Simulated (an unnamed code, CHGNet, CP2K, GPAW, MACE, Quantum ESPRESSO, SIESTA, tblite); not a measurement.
**tblite runs on LaSb (Fm-3m) (64 atoms)**

Aim: run LaSb (Fm-3m) (64 atoms) in tblite and see how near its forces come to a plane-wave reference.

Program: tblite 0.8.0. Level of theory: the method is named at each step. Results are calculated unless marked as measured.

### Step 1. Starting point

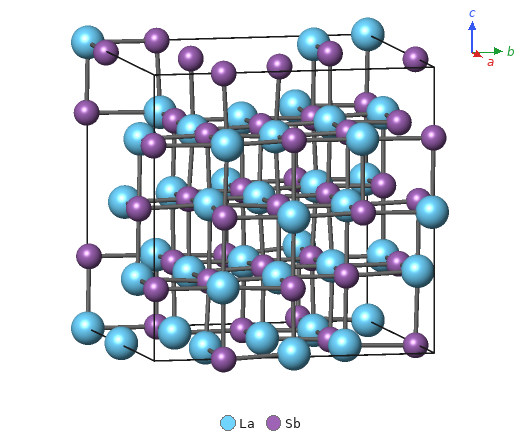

Start, viewed slightly off an axis; lanthanum blue, antimony purple. Bonds to atoms that aren't drawn are left out. Some periodic images of atoms are drawn too.

The cell holds 64 atoms: 32 La and 32 Sb. Its edges and angles: a = 12.980 Å, b = 12.980 Å, c = 12.980 Å, α = 90.0°, β = 90.0°, γ = 90.0°. It derives from LaSb (Fm-3m), repeated 2×2×2. LaSb, space group Fm-3m, structure from the Crystallography Open Database, 2 x 2 x 2 conventional cells; every coordinate displaced by a Gaussian of 0.06 Å. Then every atom was moved at random, 0.05 Å r.m.s. a Cartesian component.

The yardstick, on the same geometry:

```
method                 : Kohn-Sham DFT, PBE, SSSP efficiency 1.3.0 pseudopotentials, plane waves (Quantum ESPRESSO 7.5); sssp-pbe-1.3.0-efficiency, cutoffs 60/480 Ry, Γ point
r.m.s. force component : 0.445 eV/Å
longest force          : 1.721 eV/Å
pressure               : 2.258 GPa
time                   : 23 min on 4 MPI ranks of Arm Neoverse V1, shared host
CPU time               : 1.6 h
```

### Step 2. GFN1-xTB

Method: GFN1-xTB tight binding, diagonalisation.

Contents of run.py:

```python
import numpy as np
from ase.io import read
from tblite.ase import TBLite

atoms = read("structure.xyz")
atoms.calc = TBLite(method="GFN1-xTB", electronic_temperature=580, accuracy=1.0, max_iterations=250, mixer_damping=0.1, verbosity=1)
energy = atoms.get_potential_energy()
forces = atoms.get_forces()
print(f"energy {energy:.6f} eV")
print("forces (eV/A)")
for i, (a, f) in enumerate(zip(atoms, forces)):
    print(f"{i:4d} {a.symbol:2s} {f[0]:10.5f} {f[1]:10.5f} {f[2]:10.5f}")
stress = -atoms.get_stress(voigt=False) * 160.21766
print("stress (GPa, compression positive)")
for row in stress:
    print(" ".join(f"{x:10.4f}" for x in row))
print("charges (e)")
print(np.array2string(atoms.get_charges(), precision=4, suppress_small=True, max_line_width=110, threshold=100000))
```

Contents of structure.xyz:

```xyz
64
Lattice="12.98000 0.00000 0.00000 0.00000 12.98000 0.00000 0.00000 0.00000 12.98000" Properties=species:S:1:pos:R:3 pbc="T T T"
La 0.11280 12.97650 0.00350
La 12.96780 3.18296 3.23682
La 3.30873 12.92237 3.30964
La 3.34910 3.24747 0.07775
Sb 3.25824 0.08541 12.87577
Sb 0.00636 3.21216 12.95845
Sb 0.01973 0.07476 3.25227
Sb 3.20762 3.22358 3.26746
La 12.96170 12.88525 6.40083
La 12.96481 3.37986 9.70333
La 3.26551 12.92717 9.78562
La 3.21696 3.17634 6.42043
Sb 3.40517 12.90887 6.49818
Sb 12.86889 3.28485 6.39330
Sb 12.94651 12.95521 9.77173
Sb 3.22839 3.28225 9.68581
La 12.90848 6.49182 0.14382
La 0.05802 9.80964 3.45151
La 3.31626 6.48027 3.21424
La 3.33093 9.70216 0.01635
Sb 3.13662 6.43977 0.08035
Sb 0.14122 9.73176 0.20236
Sb 12.95586 6.42977 3.10832
Sb 3.27044 9.61831 3.27615
La 0.03141 6.45768 6.36293
La 12.97455 9.64829 9.80626
La 3.22579 6.37617 9.71722
La 3.21683 9.85571 6.54205
Sb 3.34482 6.39486 6.46144
Sb 0.03453 9.67373 6.46729
Sb 12.92471 6.48740 9.83118
Sb 3.24967 9.69256 9.64596
La 6.39745 0.04556 0.04206
La 6.37084 3.19996 3.17283
La 9.73837 0.00532 3.34611
La 9.69684 3.16258 0.13525
Sb 9.69243 12.89524 12.95819
Sb 6.59021 3.21800 12.90056
Sb 6.44769 12.90017 3.30055
Sb 9.61104 3.35260 3.14155
La 6.46326 0.19145 6.45872
La 6.46677 3.36143 9.61130
La 9.68412 0.13979 9.69749
La 9.77031 3.34066 6.63888
Sb 9.83663 0.03193 6.54633
Sb 6.43769 3.14596 6.51103
Sb 6.57424 12.86954 9.72877
Sb 9.77303 3.22060 9.79029
La 6.49260 6.55542 0.10202
La 6.57710 9.79575 3.30367
La 9.76797 6.52518 3.23903
La 9.65193 9.62934 0.06542
Sb 9.90413 6.53971 12.82956
Sb 6.59877 9.66854 12.95183
Sb 6.48779 6.61850 3.32366
Sb 9.78666 9.66608 3.23150
[... 4 atom lines left out ...]
Sb 9.66439 6.57048 6.44509
Sb 6.46365 9.61338 6.52946
Sb 6.28660 6.55853 9.71657
Sb 9.83326 9.73902 9.74616
```

The run is started by

```bash
$ OMP_NUM_THREADS=1 python run.py > output.txt
```

What it wrote:

```text
------------------------------------------------------------
  cycle        total energy    energy error   density error
------------------------------------------------------------
      1     -93.04619545386  -9.2417074E+01   1.1602416E+00
      2     -108.9844676350  -1.5938272E+01   8.7494139E-01
      3     -164.9136306550  -5.5929163E+01   1.3885231E+00
      4     -108.5192088008   5.6394422E+01   8.5409459E-01
      5     -109.6977882834  -1.1785795E+00   8.2621228E-01
      6     -115.3488349185  -5.6510466E+00   8.9099401E-01
      7     -111.2957475014   4.0530874E+00   7.6895177E-01
      8     -118.5249553351  -7.2292078E+00   8.0082374E-01
      9     -115.7558214129   2.7691339E+00   6.9647701E-01
     10     -112.3877701879   3.3680512E+00   6.0354061E-01
     11     -110.7338833422   1.6538868E+00   5.8308487E-01
     12     -108.6993149899   2.0345684E+00   4.3288456E-01
     13     -119.3792862540  -1.0679971E+01   6.0796563E-01
     14     -116.4458008021   2.9334855E+00   5.0211379E-01
     15     -109.8400282987   6.6057725E+00   3.1121941E-01
     16     -111.1401388174  -1.3001105E+00   3.5738956E-01
     17     -109.9222924022   1.2178464E+00   2.0519561E-01
     18     -109.9542921071  -3.1999705E-02   3.2915929E-01
     19     -110.3504384444  -3.9614634E-01   2.0110874E-01
     20     -110.3014062051   4.9032239E-02   1.3220824E-01
     21     -110.2026226173   9.8783588E-02   1.3792831E-01
     22     -110.4090220677  -2.0639945E-01   1.0358483E-01
     23     -110.4304989733  -2.1476906E-02   9.6554875E-02
     24     -110.5659005354  -1.3540156E-01   6.5712835E-02
[...]
53     -110.6377916623  -3.7917009E-07   1.4866261E-04
     54     -110.6377918307  -1.6836754E-07   1.0886163E-04
     55     -110.6377919187  -8.7996014E-08   7.3247755E-05
     56     -110.6377919611  -4.2351360E-08   4.8220452E-05
     57     -110.6377919752  -1.4134557E-08   3.8227263E-05
     58     -110.6377919792  -3.9783856E-09   3.2532050E-05
     59     -110.6377919862  -7.0018871E-09   2.3823639E-05
     60     -110.6377919892  -3.0729410E-09   1.6749660E-05
------------------------------------------------------------
energy -3010.607667 eV
forces (eV/A)
   0 La   -0.11371   -0.05162   -0.13072
   1 La   -0.12189    0.03744   -0.16569
   2 La   -0.06172   -0.14582   -0.13862
   3 La   -0.01569    0.08386   -0.08118
   4 Sb   -0.16771    0.11235    0.05766
   5 Sb    0.11575    0.19077   -0.01155
   6 Sb    0.01859    0.03523   -0.06636
   7 Sb   -0.35675   -0.00386    0.08281
   8 La    0.14026    0.01960    0.16359
   9 La    0.06844   -0.04390    0.00870
  10 La   -0.02161   -0.01367   -0.08331
  11 La   -0.15099   -0.06038    0.04036
  12 Sb    0.32168    0.00429   -0.04769
  13 Sb   -0.01357   -0.15573   -0.14038
  14 Sb   -0.10662    0.10943    0.02917
  15 Sb    0.08853   -0.00448    0.04377
  16 La    0.05342    0.05264   -0.13727
  17 La   -0.02328   -0.00734   -0.09624
  18 La   -0.09967    0.00322    0.00680
  19 La    0.07207   -0.03474   -0.18727
  20 Sb   -0.19772    0.07714    0.07073
  21 Sb   -0.03877   -0.21280    0.37534
  22 Sb    0.12101    0.09499   -0.12263
  23 Sb    0.12238   -0.18669    0.05002
[...]
56 La   -0.06786   -0.08583    0.01544
  57 La    0.10732   -0.03930   -0.16377
  58 La   -0.02248    0.03532   -0.02775
  59 La   -0.13388    0.05102    0.03461
  60 Sb   -0.06792    0.22382   -0.34176
  61 Sb   -0.07292   -0.10263    0.06027
  62 Sb   -0.34156    0.14496   -0.03829
  63 Sb   -0.11612    0.12435    0.08473
stress (GPa, compression positive)
  -15.4387     0.0085     0.0062
    0.0085   -15.4471     0.0173
    0.0062     0.0173   -15.4893
charges (e)
[ 0.1208  0.1137  0.103   0.1116 -0.118  -0.1098 -0.116  -0.1139  0.1075  0.1209  0.1132  0.1092 -0.1139
 -0.1153 -0.1127 -0.1138  0.129   0.1076  0.1159  0.1141 -0.1132 -0.1112 -0.1105 -0.1107  0.105   0.1219
  0.1178  0.1182 -0.109  -0.1189 -0.1125 -0.1139  0.1107  0.1018  0.1077  0.1162 -0.1108 -0.1153 -0.1159
 -0.113   0.1066  0.108   0.1281  0.1006 -0.1141 -0.1146 -0.1116 -0.1156  0.0983  0.1117  0.114   0.1212
 -0.1108 -0.1177 -0.11   -0.1147  0.1216  0.1237  0.1106  0.1134 -0.1154 -0.1055 -0.114  -0.1113]
```

Banners, paths, timers and routine set-up lines are dropped from the logs unmarked, and long logs keep their key lines alone; longer cuts are marked.

Compared with the plane-wave run:

| Item | Value |
| --- | --- |
| r.m.s. force component | 0.1332 eV/Å |
| r.m.s. difference of force components | 437.9 meV/Å |
| longest difference of force vectors | 1416 meV/Å |
| force difference over r.m.s. force | 98.4 % |
| slope of forces against the reference's | 0.0607 |
| correlation of force components | 0.2027 |
| pressure | -15.46 GPa |
| pressure difference | -17.72 GPa |

Length of the force difference by element (eV/Å):

```
element  atoms  mean  most
     La     32  0.65   1.3
     Sb     32  0.75   1.4
```

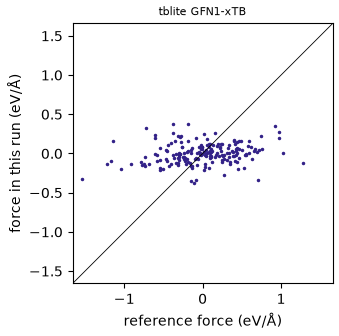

Force components against those of the reference; the line marks equality.

A closer look about Sb31, which bears the longest force: 9 atoms, nearest first, numbered in the order of the input, with positions taken from that point.

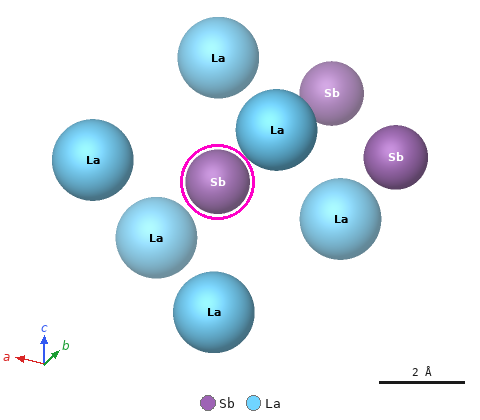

The atoms of the table, within 4.5 Å (arrows a, b, c point along x, y, z); some may hide others; the central atom is ringed.

| atom | x | y | z | distance (Å) | bonds | Mulliken charge (e) | Fx | Fy | Fz (eV/Å) |
| --- | --- | --- | --- | --- | --- | --- | --- | --- | --- |
| Sb31 | 0.00 | 0.00 | 0.00 | 0.00 | 6 | -0.11 | -0.382 | 0.013 | 0.216 |
| La10 | 0.04 | -3.11 | -0.13 | 3.11 | 6 | 0.12 | 0.068 | -0.044 | 0.009 |
| La26 | 0.05 | 3.16 | -0.02 | 3.16 | 6 | 0.12 | 0.037 | -0.016 | 0.108 |
| La27 | 3.28 | -0.11 | -0.11 | 3.28 | 6 | 0.12 | -0.182 | 0.090 | 0.002 |
| La17 | -0.02 | 0.00 | 3.29 | 3.29 | 6 | 0.13 | 0.053 | 0.053 | -0.137 |
| La59 | -3.32 | -0.07 | -0.21 | 3.33 | 6 | 0.11 | -0.022 | 0.035 | -0.028 |
| La25 | 0.09 | -0.03 | -3.47 | 3.47 | 6 | 0.10 | 0.076 | 0.029 | 0.007 |
| Sb53 | -3.02 | 0.05 | 3.00 | 4.26 | 6 | -0.11 | 0.156 | -0.210 | -0.112 |
| Sb64 | -3.09 | 3.25 | -0.09 | 4.49 | 6 | -0.11 | -0.116 | 0.124 | 0.085 |

Atoms are counted from 1 here, from 0 in the log.

Forces lie 98 % from the reference's.

### Step 3. Summary of results

* force difference from the reference: tblite GFN1-xTB, 98 %

In words: Tight binding differs by 98 % (tblite GFN1-xTB); it is another model, with fitted parameters of its own, and the xTB methods hold dispersion. tblite GFN1-xTB: at 98 %, too far off to be of use; its pressure misses by -17.7 GPa. Periodic xTB results under one method name differ between programs and library versions. The reference's pressure holds the uncorrected Pulay stress of its 60 Ry basis, so small pressure differences, and their order, may be the reference's own error. The reference's pressure of 2.3 GPa belongs to a cell and atoms that aren't relaxed at this level. The electronic-structure runs sample only Γ, in a cell whose shortest periodic width is 13 Å. Spin–orbit coupling is left out, which matters for the levels of the heavy elements.

[Also dropped from logs without a mark: logging warnings of Python, and SIESTA's first energy breakdown and zero terms.]

[Logs are printed without paths, hosts, clocks, repeated set-up lines and the standing remarks that a program may print on its own settings, such as how far it seeks lower states.]

[Hosts, paths, dates, database ids (printed as entryN), source tags and the programs' standing remarks are cut or masked in the printed files.]
